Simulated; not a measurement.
# TiRu (Pm-3m): Grüneisen parameters, part 2 of 2

Does TiRu (Pm-3m) expand much on heating, by its phonons?

DFT PBEsol, scalar-relativistic, plane waves, PAW; PAW set soft_1.

So far, highest frequency on the path or at a solved wavevector (cm⁻¹): step 2 (phonons on a q mesh) 380.

### Step 4. Phonons at the other volume, volume ratio 0.97

The phonons are repeated at this volume on the same k and q meshes.

File input.yaml:

```yaml
crystal:
  lattice:
    - [3.0151410084, 0.0, 0.0]
    - [0.0, 3.0151410084, 0.0]
    - [0.0, 0.0, 3.0151410084]
  atoms:
    - { symbol: Ti, position: [0.5, 0.5, 0.5] }
    - { symbol: Ru, position: [0.0, 0.0, 0.0] }
kpoints:
  mp_grid: { grid: [16, 16, 16] }
hamiltonian:
  xc: pbesol
  pseudopotentials: { kind: paw, paw: { folder: soft_1 }, xc_functional: pbe }
scf:
  occupations: { method: methfessel_paxton, width: 0.2 }
output:
  eigenvalues: true
phonons:
  method: dfpt
  qmesh: [4, 4, 4]
  temperatures: { t_max: 1000, t_step: 50 }
  qpath:
    path:
      - [[0.0, 0.0, 0.0], [0.0, 0.5, 0.0], [0.5, 0.5, 0.0], [0.0, 0.0, 0.0], [0.5, 0.5, 0.5], [0.0, 0.5, 0.0]]
      - [[0.5, 0.5, 0.5], [0.5, 0.5, 0.0]]
    npoints: 10
```

Command:

```sh
dft run input.yaml --threads 4 --pin off --max-ram 10240MiB --backend cpu --events-out ev --progress --plain --runs-dir out
```

Numbers of over 12 decimals in the logs are rounded to 6 here.

The log of the run:

```text
[...]
Crystal: 2 atoms, lattice volume = 27.411 Å³
Basis set: ecut = 420 eV, 515 PW (Γ), exchange–correlation on 48×48×48 points (8 copies of the dense FFT grid, shifted against one another)
Bands: 18, of which v1, the nominal top of the filled ones, is band 14 counted from 1 (13 counted from 0)
Symmetry: 48 space group operations
k-points: 165 of 4096
[...]
SCF iter   1: F=—  HF=-8296.349718 eV  |F-HF|=—  |Δ(HF+E_count)|=         —  Δρ=3.09e-1  dr2=4.28e1  ethr=3.10e-3  ⟨swp⟩=4.9  Hψ=25492  notcnv=0
[...]
SCF iter  10: F=-8291.938663 eV  HF=-8291.938663 eV  |F-HF|=0.00e0  |Δ(HF+E_count)|=  1.09e-11  S|Δr|=    0.00e0  Δρ=4.38e-8  dr2=5.77e-13  ethr=1.00e-12  ⟨swp⟩=10.2  Hψ=16850  notcnv=0
SCF 1 converged in 10 iterations: F = -8291.938663 eV  dr2 = 5.77e-13
[...]
SCF iter   5: F=-8291.938663 eV  HF=-8291.938663 eV  |F-HF|=1.82e-12  |Δ(HF+E_count)|=  3.64e-12  S|Δr|=    0.00e0  Δρ=8.83e-8  dr2=3.73e-12  ethr=1.00e-12  ⟨swp⟩=1.8  Hψ=3801  notcnv=0
SCF 2 converged in 5 iterations: F = -8291.938663 eV  dr2 = 3.73e-12
[...]
NSCF: frozen V_eff on 165 k-points
WARN: eigensolver did not converge in 3 slots of this pass, the one above among them; of largest residual over every band (k=31): 1 band(s) unlocked (lowest unlocked band 21, counted from 0; max residual 3.79e-5 eV among the unlocked bands, 3.79e-5 eV over every band); of lowest unlocked band (k=15): band 21
[...]
SCF converged after 10 iterations
[...]
Free energy (F): -8291.938663 eV
[...]
Internal energy: -8291.937823 eV  (E = F + TS)
E sigma→0 (E₀):  -8291.938453 eV
Entropy (-TS):   -0.000839 eV (-0.420 meV/atom)
Fermi energy:    20.211380 eV
[...]
--- Band table (eV; the first three rows and the last of 165) ---
  k-point 0: bands = [... 10 lower, 14.8643, 18.6085, 18.6085, 18.6085, 21.8054, 21.8054, 23.6976, 23.6976, ... 4 higher]
  k-point 1: bands = [... 10 lower, 14.9308, 18.5946, 18.5946, 18.6371, 21.7228, 21.8351, 23.5342, 23.5342, ... 4 higher]
  k-point 2: bands = [... 10 lower, 15.1236, 18.5568, 18.5568, 18.7215, 21.4841, 21.9201, 23.1179, 23.1179, ... 4 higher]
  k-point 164: bands = [... 10 lower, 16.5691, 18.6687, 18.6687, 18.6687, 20.8328, 20.8328, 23.3192, 23.3192, ... 4 higher]
[...]
ASR residual: 2.693e-5 → 0.000e0 eV/Å²; symmetrization residual: 7.430e-6 eV/Å²
  ASR residual per site (eV/Å²): 4.73e-6 2.69e-5
  Γ frequencies (cm⁻¹): 0.00 0.00 0.00 246.54 246.54 246.54
--- Phonons (arbitrary-q DFPT): 10 irreducible q on the 4×4×4 mesh ---
[...]
interpolated dispersion: 62 rows × 6 modes
[...]
```

Elapsed: 3.3 min, on 4 threads of AMD EPYC 9R45, shared host; peak memory 3.4 GiB; 12 min of CPU time.

Numbers from this step:

```
sum-rule residual before enforcement                    : 2.69e-5 eV/Å²
highest frequency on the path or at a solved wavevector : 393.4 cm⁻¹
mean frequency                                          : 229 cm⁻¹
Debye temperature (second moment)                       : 441 K
logarithmic mean frequency                              : 219.3 cm⁻¹
highest optical mode at the zone centre (no LO-TO term) : 246.5 cm⁻¹
lowest optical zone-centre mode                         : 246.5 cm⁻¹
lowest mode on the q mesh (acoustic modes at Γ apart)   : 93.03 cm⁻¹
zero-point energy per atom                              : 42.59 meV
heat capacity at 300 K                                  : 22.45 J/(mol atoms K)
vibrational entropy at 300 K                            : 24.98 J/(mol atoms K)
```

Frequencies (cm⁻¹) solved at each irreducible wavevector; negative means imaginary. Frequencies by wavevector, by row:

```
q in reciprocal lattice units  star  mode 1  mode 2  mode 3  mode 4  mode 5  mode 6
                        0 0 0     1       0       0       0   246.5   246.5   246.5
                     0 0 0.25     6      93      93   173.6   234.7   234.7   323.4
                     0 0 -0.5     3   176.4   176.4   181.6   181.6   233.3   393.4
                  0 0.25 0.25    12   127.7   144.4   205.8   222.9   283.3   302.3
                  0 0.25 -0.5    12     177   196.8   200.9   203.1   270.4   348.2
                  0 -0.5 -0.5     3   177.6   205.9   211.5   211.5   313.7   313.7
               0.25 0.25 0.25     8   171.9   171.9   214.1   276.6   276.6   291.2
               0.25 0.25 -0.5    12   203.4   206.9   212.7   245.9   273.7   323.7
               0.25 -0.5 -0.5     6   216.7   222.4   222.4     258   309.1   309.1
               -0.5 -0.5 -0.5     1   240.4   240.4   240.4   291.4   291.4   291.4
```

The highest optical mode at the zone centre (no LO-TO term) is 246.5 cm⁻¹, +16.7 cm⁻¹ against the base run.

### Step 5. Relaxing at another volume, volume ratio 1.03

The volume is scaled by 1.03 and held; symmetry leaves nothing to relax, so this is a single point. The modes can then be followed against volume.

input.yaml, the sections that differ from step 4:

```yaml
crystal:
  lattice:
    - [3.0760693635, 0.0, 0.0]
    - [0.0, 3.0760693635, 0.0]
    - [0.0, 0.0, 3.0760693635]
  atoms:
    - { symbol: Ti, position: [0.5, 0.5, 0.5] }
    - { symbol: Ru, position: [0.0, 0.0, 0.0] }
output:
  forces: true
  stress: true
  eigenvalues: true
# kpoints, hamiltonian, scf: as in step 4
# phonons: removed
```

The log of the run:

```text
[...]
Crystal: 2 atoms, lattice volume = 29.106 Å³
Basis set: ecut = 420 eV, 587 PW (Γ), exchange–correlation on 48×48×48 points (8 copies of the dense FFT grid, shifted against one another)
Bands: 18, of which v1, the nominal top of the filled ones, is band 14 counted from 1 (13 counted from 0)
Symmetry: 48 space group operations
[...]
k-points: 165 of 4096
[...]
--- Band table (eV; the first three rows and the last of 165) ---
  k-point 0: bands = [... 10 lower, 13.9088, 17.3394, 17.3394, 17.3394, 20.3112, 20.3112, 22.0344, 22.0344]
  k-point 1: bands = [... 10 lower, 13.9680, 17.3264, 17.3264, 17.3659, 20.2379, 20.3377, 21.8869, 21.8869]
  k-point 2: bands = [... 10 lower, 14.1393, 17.2908, 17.2908, 17.4437, 20.0255, 20.4131, 21.5094, 21.5094]
  k-point 164: bands = [... 10 lower, 15.3903, 17.3811, 17.3811, 17.3811, 19.3637, 19.3637, 21.6990, 21.6990]
[key lines of the parts left out:]
SCF converged after 9 iterations
Free energy (F): -8291.940696 eV
Fermi energy:    18.809926 eV
P = ⅓ Tr σ = -6.4795 GPa (-64.795 kbar)
```

The job ended after 0.89 s (4 threads; peak memory 0.46 GiB; 2.9 s of CPU time).

Numbers from this step:

```yaml
pressure: -6.480 GPa
volume_per_atom: 14.55 Å³
```

The run ends at a pressure of -6.48 GPa.

### Step 6. Phonons at the other volume, volume ratio 1.03

The phonons are repeated at this volume on the same k and q meshes.

Changes to input.yaml since step 5:

```diff
@@ -16,4 +16,11 @@
 output:
-  forces: true
-  stress: true
   eigenvalues: true
+phonons:
+  method: dfpt
+  qmesh: [4, 4, 4]
+  temperatures: { t_max: 1000, t_step: 50 }
+  qpath:
+    path:
+      - [[0.0, 0.0, 0.0], [0.0, 0.5, 0.0], [0.5, 0.5, 0.0], [0.0, 0.0, 0.0], [0.5, 0.5, 0.5], [0.0, 0.5, 0.0]]
+      - [[0.5, 0.5, 0.5], [0.5, 0.5, 0.0]]
+    npoints: 10
```

The log of the run:

```text
[...]
Crystal: 2 atoms, lattice volume = 29.106 Å³
Basis set: ecut = 420 eV, 587 PW (Γ), exchange–correlation on 48×48×48 points (8 copies of the dense FFT grid, shifted against one another)
Bands: 18, of which v1, the nominal top of the filled ones, is band 14 counted from 1 (13 counted from 0)
Symmetry: 48 space group operations
k-points: 165 of 4096
[...]
k-point 164: bands = [... 10 lower, 15.3903, 17.3812, 17.3812, 17.3812, 19.3637, 19.3637, 21.6991, 21.6991, ... 4 higher]
[...]
ASR residual: 1.874e-5 → 0.000e0 eV/Å²; symmetrization residual: 4.552e-6 eV/Å²
  ASR residual per site (eV/Å²): 4.19e-7 1.87e-5
  Γ frequencies (cm⁻¹): 0.00 0.00 0.00 213.53 213.53 213.53
--- Phonons (arbitrary-q DFPT): 10 irreducible q on the 4×4×4 mesh ---
[...]
interpolated dispersion: 62 rows × 6 modes
[...]
[key lines of the parts left out:]
SCF converged after 11 iterations
Free energy (F): -8291.940696 eV
Fermi energy:    18.809929 eV
```

Elapsed: 3.4 min, on 4 threads; peak memory 3.5 GiB.

Numbers from this step:

```yaml
sum_rule_residual_before_enforcement: 1.87e-5 eV/Å²
highest_frequency_on_the_path_or_at_a_solved_wavevector: 366.8 cm⁻¹
mean_frequency: 206.9 cm⁻¹
debye_temperature_second_moment: 398 K
logarithmic_mean_frequency: 198.4 cm⁻¹
highest_optical_mode_at_the_zone_centre_no_lo_to_term: 213.5 cm⁻¹
lowest_optical_zone_centre_mode: 213.5 cm⁻¹
lowest_mode_on_the_q_mesh_acoustic_modes_at_gamma_apart: 85.18 cm⁻¹
zero_point_energy_per_atom: 38.47 meV
heat_capacity_at_300_k: 22.89 J/(mol atoms K)
vibrational_entropy_at_300_k: 27.25 J/(mol atoms K)
```

Frequencies (cm⁻¹) solved at each irreducible wavevector; negative means imaginary. Frequencies by wavevector, by row:

```
q in reciprocal lattice units  star  mode 1  mode 2  mode 3  mode 4  mode 5  mode 6
                        0 0 0     1       0       0       0   213.5   213.5   213.5
                     0 0 0.25     6    85.2    85.2   157.3     205     205   298.4
                     0 0 -0.5     3   159.9   159.9   161.1   161.1   211.8   366.8
                  0 0.25 0.25    12   116.2   135.9   185.8   195.3     247   282.9
                  0 0.25 -0.5    12   160.3   173.1     183   190.4   236.4     318
                  0 -0.5 -0.5     3     161   179.5   197.2   197.2   275.9   275.9
               0.25 0.25 0.25     8   159.3   159.3   193.2   244.2   244.2   267.7
               0.25 0.25 -0.5    12   185.4   192.7   193.7   223.9   238.4   292.2
               0.25 -0.5 -0.5     6   196.5   204.7   204.7     232   275.3   275.3
               -0.5 -0.5 -0.5     1   217.3   217.3   217.3   264.2   264.2   264.2
```

The highest optical mode at the zone centre (no LO-TO term) is 213.5 cm⁻¹, -16.3 cm⁻¹ against the base run.

### Step 7. Grüneisen parameters

The Grüneisen parameter of a mode is minus the logarithmic change of its frequency with volume, −d ln ω / d ln V; weighted by heat capacity it gives the expansion.

Numbers from this step:

| Property | Result |
| --- | --- |
| bulk modulus | 234.6 GPa |

The phonon branches at the labelled points (cm⁻¹):

```
    point  branch 1  branch 2  branch 3  branch 4  branch 5  branch 6
        Γ         0         0         0       230       230       230
        X       168       168       171       171       222       380
        M       169       192       204       204       294       294
        Γ         0         0         0       230       230       230
        R       229       229       229       278       278       278
        X       168       168       171       171       222       380
jump to R       229       229       229       278       278       278
        M       169       192       204       204       294       294
```

The same for volume x 0.97:

```
point  branch 1  branch 2  branch 3  branch 4  branch 5  branch 6
    Γ         0         0         0       246       246       246
    X       176       176       182       182       233       393
    M       178       206       212       212       314       314
    Γ         0         0         0       246       246       246
    R       240       240       240       291       291       291
    X       176       176       182       182       233       393
    R       240       240       240       291       291       291
    M       178       206       212       212       314       314
```

The same for volume x 1.03:

```
point  branch 1  branch 2  branch 3  branch 4  branch 5  branch 6
    Γ         0         0         0       214       214       214
    X       160       160       161       161       212       367
    M       161       180       197       197       276       276
    Γ         0         0         0       214       214       214
    R       217       217       217       264       264       264
    X       160       160       161       161       212       367
    R       217       217       217       264       264       264
    M       161       180       197       197       276       276
```

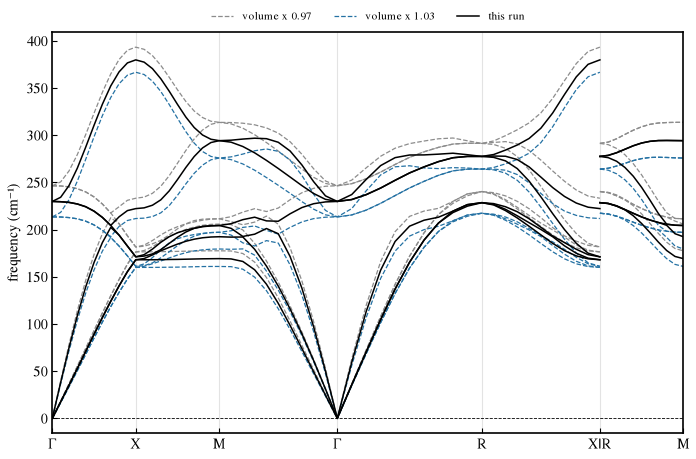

Phonon branches along the path; dashed: volume x 0.97 and volume x 1.03.

Mode Grueneisen parameter -dln(w)/dln(V), modes matched by rank; at Γ the acoustic branches take the value of a neighbouring point of the path. The mode Grüneisen parameters at the labelled points ():

```
    point  branch 1  branch 2  branch 3  branch 4  branch 5  branch 6
        Γ      1.43      1.43      1.40      2.39      2.39      2.39
        X      1.63      1.63      2.00      2.00      1.61      1.17
        M      1.64      2.29      1.17      1.17      2.14      2.14
        Γ      1.49      0.54      1.80      2.39      2.39      2.39
        R      1.68      1.68      1.68      1.63      1.63      1.63
        X      1.63      1.63      2.00      2.00      1.61      1.17
jump to R      1.68      1.68      1.68      1.63      1.63      1.63
        M      1.64      2.29      1.17      1.17      2.14      2.14
```

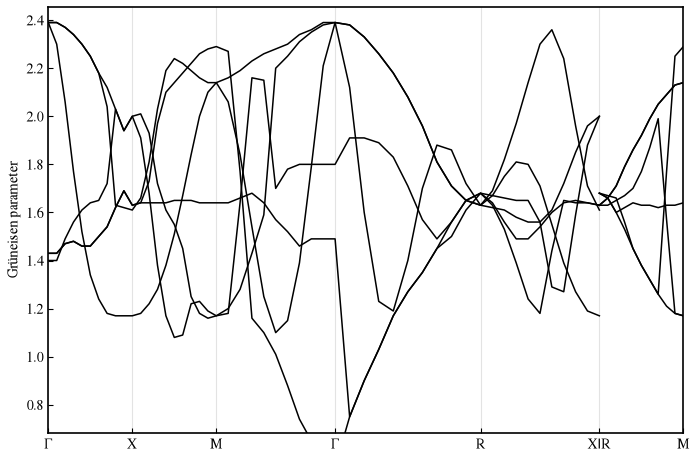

Mode grüneisen parameters along the path.

(dS/dlnV)/C_V. The thermodynamic Grueneisen parameter by temperature:

```
temperature (K)  thermodynamic Grueneisen parameter
             50                                1.52
            100                                1.63
            150                                1.65
            200                                1.66
            250                                1.66
            300                                1.66
            350                                1.66
            400                                1.67
            450                                1.67
            500                                1.67
            550                                1.67
            600                                1.67
            650                                1.67
            700                                1.67
            750                                1.67
            800                                1.67
            850                                1.67
            900                                1.67
            950                                1.67
           1000                                1.67
```

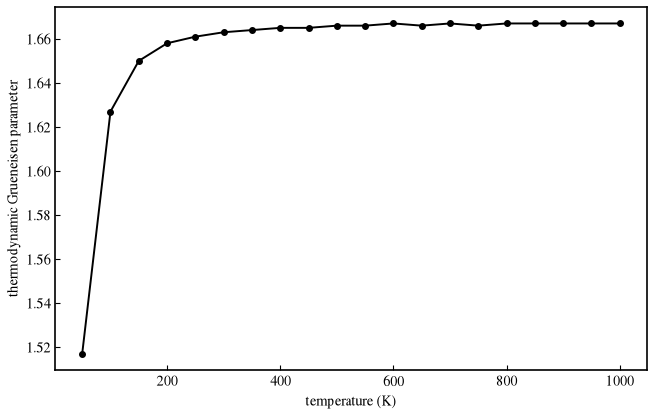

Thermodynamic Grueneisen parameter, plotted against temperature.

Gamma C_V/(B V) at the static volume. Table of volume expansion by temperature:

```
temperature (K)  volume expansion (1e-6/K)
             50                       2.29
            100                       9.77
            150                       14.4
            200                       16.8
            250                       18.1
            300                       18.9
            350                       19.4
            400                       19.7
            450                       19.9
            500                       20.1
            550                       20.2
            600                       20.3
            650                       20.4
            700                       20.5
            750                       20.5
            800                       20.5
            850                       20.6
            900                       20.6
            950                       20.6
           1000                       20.6
```

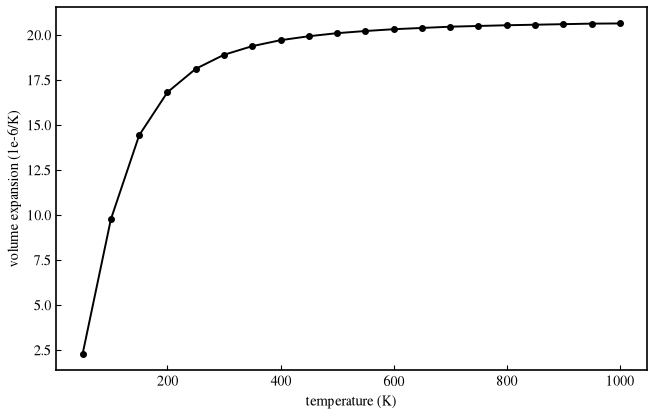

Volume expansion against temperature.

### Step 8. What came out

```yaml
bulk_modulus: 235 GPa
thermodynamic_grueneisen_parameter_at_300_k: 1.663
volume_expansion_at_300_k_estimated: 18.9 × 10⁻⁶ K⁻¹
```

What this shows: By this estimate the volume grows by 18.9 × 10⁻⁶ per kelvin at 300 K. The highest optical mode at Γ goes from 247 to 214 cm⁻¹ as the cell grows, a Grüneisen parameter of 2.40. Mode parameters on the path run from 0.54 to 2.4, with a median of 1.6. Branches are matched by rank, so values near crossings are rough. The expansion is the Grüneisen estimate at the static volume, with the static bulk modulus. With no gap, or one that is small against the smearing, the frequencies hang on the k mesh and the smearing, most of all near Kohn anomalies. The PAW files were made for PBE and serve the other functionals too.

[Logs are printed without paths, hosts, clocks, repeated set-up lines and the standing remarks that a program may print on its own settings, such as how far it seeks lower states.]

[Hosts, paths, dates, database ids (printed as entryN), source tags and the programs' standing remarks are cut or masked in the printed files.]
